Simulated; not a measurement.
**Where S_O puts its levels in the gap of SiO2 (P3_121)**

Wanted: the transition levels of a substitutional impurity in SiO2 (P3_121), from a cell of 72 host atoms with 1 O taken out and 1 S put in.

Program: an electronic-structure code. Level of theory: place-levels on r2SCAN runs: charge-transition levels and formation energies with image-charge correction and potential alignment at the atomic sites; PAW set soft_1. Results are calculated unless marked as measured.

## Step 1: Set-up

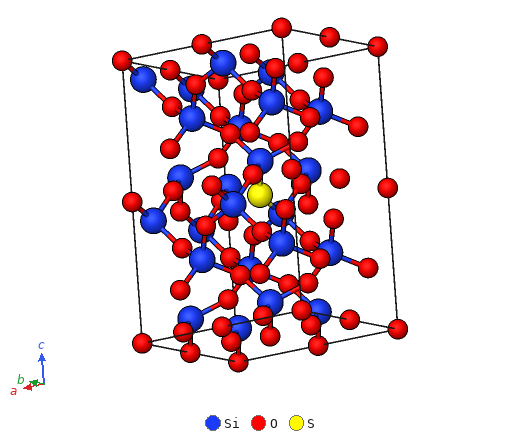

The cell as given, from a free direction (silicon blue, oxygen red, sulfur yellow). Bonds to atoms that aren't drawn are left out. Some periodic images of atoms are drawn too.

The cell holds 72 atoms: 24 Si, 47 O and 1 S. Its edges and angles: a = 9.842 Å, b = 9.842 Å, c = 10.833 Å, α = 90.0°, β = 90.0°, γ = 120.0°. It derives from SiO2 (space group P3_121). Nearest the centre at fractional (0.293, 0.428, 0.559): S14 at 0.00 Å, Si10 at 1.61 Å, Si30 at 1.62 Å, O16 at 2.62 Å, O34 at 2.62 Å, O9 at 2.62 Å, O35 at 2.64 Å, O4 at 2.65 Å.

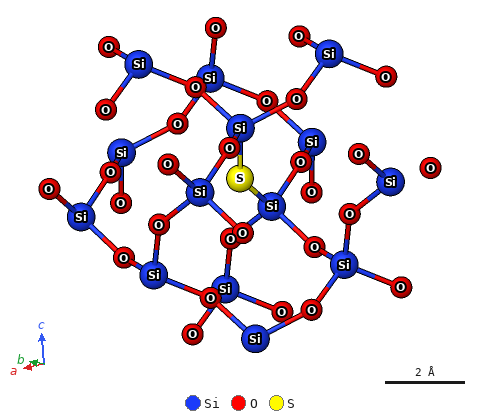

The atoms within 5 Å of the centre. Bonds to atoms that aren't drawn are left out.

Structure file:

```xyz
72
Lattice="9.8422 0.0000 0.0000 -4.9211 8.5236 0.0000 0.0000 0.0000 10.8331" Properties=species:S:1:pos:R:3 pbc="T T T"
Si    1.3066    2.2631    0.0000
Si   -1.1539    1.9987    3.6110
Si    2.3079    0.0000    1.8055
O     0.3072    1.7610    4.2497
O     0.7818    3.6474    0.6387
O    -1.0891    3.1152    2.4442
O     1.3715    1.1466    1.1668
O     3.2424    0.6144    2.9723
O     2.7678    2.5008    4.7778
Si    1.3066    2.2631    5.4165
Si   -1.1539    1.9987    9.0276
Si    2.3079    0.0000    7.2220
O     0.3072    1.7610    9.6663
S     0.7818    3.6474    6.0552
O    -1.0891    3.1152    7.8608
O     1.3715    1.1466    6.5833
O     3.2424    0.6144    8.3889
O     2.7678    2.5008   10.1944
Si   -1.1539    6.5249    0.0000
Si   -3.6145    6.2605    3.6110
Si   -0.1527    4.2618    1.8055
O    -2.1533    6.0228    4.2497
O    -1.6787    7.9092    0.6387
O    -3.5496    7.3770    2.4442
O    -1.0891    5.4084    1.1668
O     0.7818    4.8762    2.9723
O     0.3072    6.7626    4.7778
Si   -1.1539    6.5249    5.4165
Si   -3.6145    6.2605    9.0276
Si   -0.1527    4.2618    7.2220
O    -2.1533    6.0228    9.6663
O    -1.6787    7.9092    6.0552
O    -3.5496    7.3770    7.8608
O    -1.0891    5.4084    6.5833
O     0.7818    4.8762    8.3889
O     0.3072    6.7626   10.1944
Si    6.2277    2.2631    0.0000
Si    3.7672    1.9987    3.6110
Si    7.2290    0.0000    1.8055
O     5.2283    1.7610    4.2497
O     5.7029    3.6474    0.6387
O     3.8320    3.1152    2.4442
O     6.2926    1.1466    1.1668
O     8.1635    0.6144    2.9723
O     7.6889    2.5008    4.7778
Si    6.2277    2.2631    5.4165
Si    3.7672    1.9987    9.0276
Si    7.2290    0.0000    7.2220
O     5.2283    1.7610    9.6663
O     5.7029    3.6474    6.0552
O     3.8320    3.1152    7.8608
O     6.2926    1.1466    6.5833
O     8.1635    0.6144    8.3889
O     7.6889    2.5008   10.1944
Si    3.7672    6.5249    0.0000
Si    1.3066    6.2605    3.6110
Si    4.7684    4.2618    1.8055
O     2.7678    6.0228    4.2497
O     3.2424    7.9092    0.6387
O     1.3715    7.3770    2.4442
O     3.8320    5.4084    1.1668
O     5.7029    4.8762    2.9723
O     5.2283    6.7626    4.7778
Si    3.7672    6.5249    5.4165
Si    1.3066    6.2605    9.0276
Si    4.7684    4.2618    7.2220
O     2.7678    6.0228    9.6663
O     3.2424    7.9092    6.0552
O     1.3715    7.3770    7.8608
O     3.8320    5.4084    6.5833
O     5.7029    4.8762    8.3889
O     5.2283    6.7626   10.1944
```

The host's dielectric constants go in as inputs: (2.49, 2.49, 2.52) for the electrons alone, (4.64, 4.64, 4.86) with the ions, computed on the host (DFPT, PBEsol, on the r2SCAN cell), and a cell off the functional's own equilibrium shifts the ionic part.

The cell's shortest repeat is 9.8 Å.

## Step 2: The runs of each charge state

Levels follow from differences of total energies between charge states, each relaxed by itself.

Each atom starts 0.05 Å or so off its site in a random direction. Forces are taken at one point at (¼, ¼, ¼). The cell holds 1 electron more than the neutral one, with a uniform background that keeps it neutral on the whole. The electron count is odd, so at least one spin is unpaired; this run locks the moment at 1 μB.

The sampling was tested on the host first: at the k-points planned (1x1x1 shifted 0.25 0.25 0.25) its energy lies 0.000 eV an atom from the dense-mesh value, under the bound of 0.02 eV set for this test; that bounds the host's error, not the defect's.

One state's input; the others differ in charge, spin, start and seed, and in occupations where the table says so.

qm1_M1.relax/input.yaml reads:

```yaml
crystal:
  lattice:
    - [4.92110207, 0.0, 0.0]
    - [-2.46055103, 4.2617994, 0.0]
    - [0.0, 0.0, 5.41653476]
  atoms:
    - { symbol: Si, position: [0.53102872, 0.53102872, 0.0] }
    - { symbol: Si, position: [0.0, 0.46897128, 0.66666667] }
    - { symbol: Si, position: [0.46897128, 0.0, 0.33333333] }
    - { symbol: O, position: [0.26903805, 0.413213, 0.78458424] }
    - { symbol: O, position: [0.586787, 0.85582505, 0.11791757] }
    - { symbol: O, position: [0.14417495, 0.73096195, 0.4512509] }
    - { symbol: O, position: [0.413213, 0.26903805, 0.21541576] }
    - { symbol: O, position: [0.73096195, 0.14417495, 0.5487491] }
    - { symbol: O, position: [0.85582505, 0.586787, 0.88208243] }
  supercell: [2, 2, 2]
  defects: [{ substitution: { at: 13, symbol: S } }]
total_charge: -1
basis:
  ecutwfc: 500
  xc_grid: 2
hamiltonian:
  xc: r2scan
  pseudopotentials: { kind: paw, paw: { folder: soft_1 } }
kpoints:
  mp_grid: { grid: [1, 1, 1], shift: [0.25, 0.25, 0.25] }
magnetization:
  spin_polarized: true
  initial_magnetization: 1
  spin_locking: { lock_magnetization: hard }
scf:
  occupations: { method: fixed }
  max_iter: 100
output:
  forces: true
  charged_corrections: { epsilon: [2.49, 2.49, 2.52], static_epsilon: [4.64, 4.64, 4.86] }
relax:
  f_tol: 0.02
  max_steps: 80
  random_displacement: { amplitude: 0.05, seed: 2831 }
checkpoint:
  write: "../qm1_M1.relax.run"
  compress: false
  write_wavefunctions: true
  write_every: 100000
```

Launch:

```sh
> dft run input.yaml --threads 4 --pin off --max-ram 7536MiB --backend cpu --events-out ev --progress --plain --runs-dir out
```

Defect states can disperse in a cell of this size, so the energy is taken again at a 2×2×2 shifted mesh, on the relaxed structure.

The run of this state that the levels use, under r2SCAN:

qm1_M1.point/input.yaml reads:

```yaml
crystal:
  checkpoint: "../qm1_M1.relax.run"
  host: checkpoint
total_charge: -1
basis:
  ecutwfc: 500
  xc_grid: 2
hamiltonian:
  xc: r2scan
  pseudopotentials: { kind: paw, paw: { folder: soft_1 } }
kpoints:
  mp_grid: { grid: [2, 2, 2], shift: [0.5, 0.5, 0.5] }
magnetization:
  spin_polarized: true
  initial_magnetization: 1
  spin_locking: { lock_magnetization: hard }
scf:
  occupations: { method: fermi_dirac, width: 0.01 }
  max_iter: 100
output:
  forces: true
  eigenvalues: true
  charged_corrections:
    epsilon: [2.49, 2.49, 2.52]
    static_epsilon: [4.64, 4.64, 4.86]
    defect_position: [0.293394, 0.427913, 0.558959]
  eigenstates: { localisation: true }
  populations: true
  efg: {}
  band_densities: [{ bands: [v1, v1] }, { bands: [c1, c1] }]
  write_density: true
  write_potential: true
  volumetric_format: npy
  elf: true
checkpoint:
  read: "../qm1_M1.relax.run"
  write: "../qm1_M1.point.run"
  compress: false
  write_wavefunctions: false
  write_every: 100000
```

Relaxations under r2SCAN at one point at (¼, ¼, ¼); times on 4 threads of Arm Neoverse V2, shared host:

```
charge  moment (μB)  occupations    outcome  steps  largest displacement against the far atoms (Å)     time
    −1            1        fixed  converged      9                                            0.62    5 min
     0            0        fixed  converged      8                                            0.61  2.1 min
    +1            1        fixed  converged      9                                            0.63  5.6 min
```

Single points under r2SCAN at a 2×2×2 shifted mesh; times on 4 threads of Arm Neoverse V2, shared host:

```
charge  moment (μB)  occupations    outcome     time
    −1            1  fermi-dirac  converged  4.5 min
     0            0  fermi-dirac  converged     89 s
    +1            1  fermi-dirac  converged  3.2 min
```

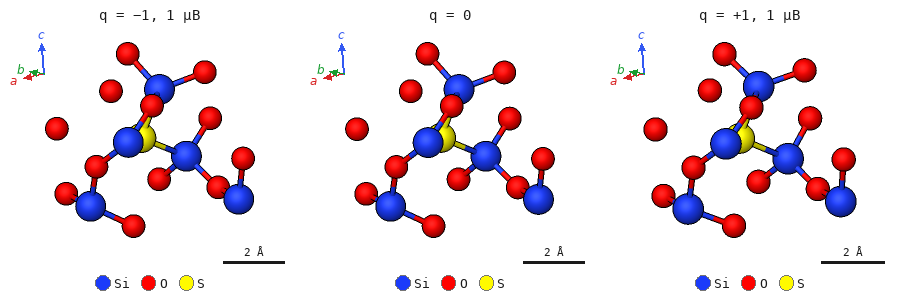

The structures near the centre after relaxation with r2SCAN, by charge. Bonds to atoms that aren't drawn are left out.

Distances (Å) from S14 to the nearest atoms after relaxation with r2SCAN:

```
charge  moment (μB)       1.       2.      3.      4.      5.      6.
    −1            1  Si 2.07  Si 2.09  O 2.82  O 2.93  O 2.93  O 3.07
     0            0  Si 2.07  Si 2.08  O 2.82  O 2.92  O 2.92  O 3.07
    +1            1  Si 2.17  Si 2.18  O 2.83  O 2.86  O 2.89  O 3.00
```

## Step 3: Placing the levels, r2SCAN

A charged cell interacts with its images and the background, and its potential has another zero than the host's. place-levels removes the first by a point-charge model, screened by the static dielectric constant since the ions have relaxed around the charge, and the second by comparing potentials at atoms far from the defect.

The host is a run of the defect-free crystal in the same cutoffs, grids and k-points, so that basis and sampling errors cancel in part in the differences. The host is run in a cell of 9 atoms on a matching mesh. Its band edges are searched through the zone by a band path, so the gap is smaller than, or equal to, that on the mesh. Chemical potentials are energies per atom of O (O2 molecule) and S (S12 rings, Pnnm, not the stable S8 form), run with the same functional and cutoff.

levels.point.yaml reads:

```yaml
host:
  run: host.point.run
states: [qm1_M1.point.run, q0.point.run, qp1_M1.point.run]
geometry_from:
  qm1_M1.point.run: qm1_M1.relax.run
  q0.point.run: q0.relax.run
  qp1_M1.point.run: qp1_M1.relax.run
  host.point.run: host.relax.run
chemical_potentials:
  O:
    energy: -565.989614
    dataset: <sha256 of the dataset>
  S:
    energy: -905.804739
    dataset: "<sha256 of the dataset>"
epsilon: [2.49, 2.49, 2.52]
static_epsilon: [4.64, 4.64, 4.86]
vertical:
  - { from: qm1_M1.point.run, to: qm1_M1.point_neutral.run }
  - { from: qp1_M1.point.run, to: qp1_M1.point_neutral.run }
```

Launch:

```sh
> dft place-levels levels.point.yaml -- --threads 4 --pin off --max-ram 7536MiB
```

Numbers of over 12 decimals in the logs are rounded to 6 here.

The program printed:

```text
[... repeated set-up lines and file paths are left out, and long positions are rounded to six places ...]
(+1/0) 0.851 eV above the valence edge, 5.751 eV under the conduction edge
(0/-1) 6.649 eV above the valence edge (+7.495 eV without the band-filling correction), in the conduction band
formation energy of charge +1: +3.443 eV with the Fermi level at the valence edge
formation energy of charge 0: +4.293 eV with the Fermi level at the valence edge
formation energy of charge -1: +10.943 eV with the Fermi level at the valence edge
vertical -1 to 0: no energy, since no alignment is typed
  the change from vertical[0].from (qm1_M1.point.run) to vertical[0].to (qm1_M1.point_neutral.run): by its potential at epsilon [2.49, 2.49, 2.52] it stands at 0.808 0.215 0.000, with an rms radius of about 6.3 Å (3.2 3.6 4.2 Å across the planes of the cell's [...]
vertical +1 to 0: no energy, since no alignment is typed
  the change from vertical[1].from (qp1_M1.point.run) to vertical[1].to (qp1_M1.point_neutral.run): by its potential at epsilon [2.49, 2.49, 2.52] it stands at 0.327 0.466 0.553, with an rms radius of about 1.3 Å (0.5 0.9 0.9 Å across the planes of the cell's [...]
  edges by r2scan, gap 6.602 eV; the host is sampled to repeats of 19.68 Å
  the defect's cells are sampled to repeats of 19.68 Å, like sampling
  charge +1: -43060.7856 eV with its correction of +0.554 eV, at epsilon [4.64, 4.64, 4.86], aligned at sites: +0.1061 eV, mean over 36 atomic sites at or beyond 4.92 Å from the defect at [0.2934, 0.4279, 0.5590], with -0.004423 for the charge's moments and [...]
  charge 0: +0.000 eV for its dipole among its images, +0.006 omitted
  charge -1: -43048.4191 eV with its correction of +0.132 eV, at epsilon [4.64, 4.64, 4.86], aligned at sites: +0.3160 eV, mean over 36 atomic sites at or beyond 4.92 Å from the defect at [0.2934, 0.4279, 0.5590], with +0.000000 for the charge's moments and [...]
  of states[2] (qp1_M1.point.run): its displacements don't fall off away from the defect: farther atoms stand 0.083 Å off the host's places. [...]
  of states[1] (q0.point.run): its displacements don't fall off away from the defect: farther atoms stand 0.047 Å off the host's places. [...]
  of states[0] (qm1_M1.point.run): it parts from the run at its places by a charge that spreads by about 3.6 Å along one vector (1.5 Å or more is wide), by its potential at epsilon [2.49, 2.49, 2.52], taken for that of held ions (one typed too small widens [...]
  of vertical[0].from (qm1_M1.point.run): its displacements don't fall off away from the defect: farther atoms stand 0.05 Å off the host's places. [...]
  of vertical[0].to (qm1_M1.point_neutral.run): its displacements don't fall off away from the defect: farther atoms stand 0.05 Å off the host's places. [...]
  of vertical[1].from (qp1_M1.point.run): its displacements don't fall off away from the defect: farther atoms stand 0.083 Å off the host's places. [...]
  of vertical[1].to (qp1_M1.point_neutral.run): its displacements don't fall off away from the defect: farther atoms stand 0.083 Å off the host's places. [...]
```

It took 0.3 s on 4 threads of Arm Neoverse V2, shared host.

[end of part 1 of 2]

[Logs are printed without paths, hosts, clocks, repeated set-up lines and the standing remarks that a program may print on its own settings, such as how far it seeks lower states.]

[Hosts, paths, dates, database ids (printed as entryN), source tags and the programs' standing remarks are cut or masked in the printed files.]

[Where a table of states has a column of steps, it counts the stored structures, which are thinned; the runs took as many ionic steps or more.]

[A defect's name tells the site on which it was built; relaxed atoms can leave that site.]

[For some hosts the program warned that the k-mesh of the response run may be too coarse for force constants and the static dielectric constant; such warnings are not shown here.]
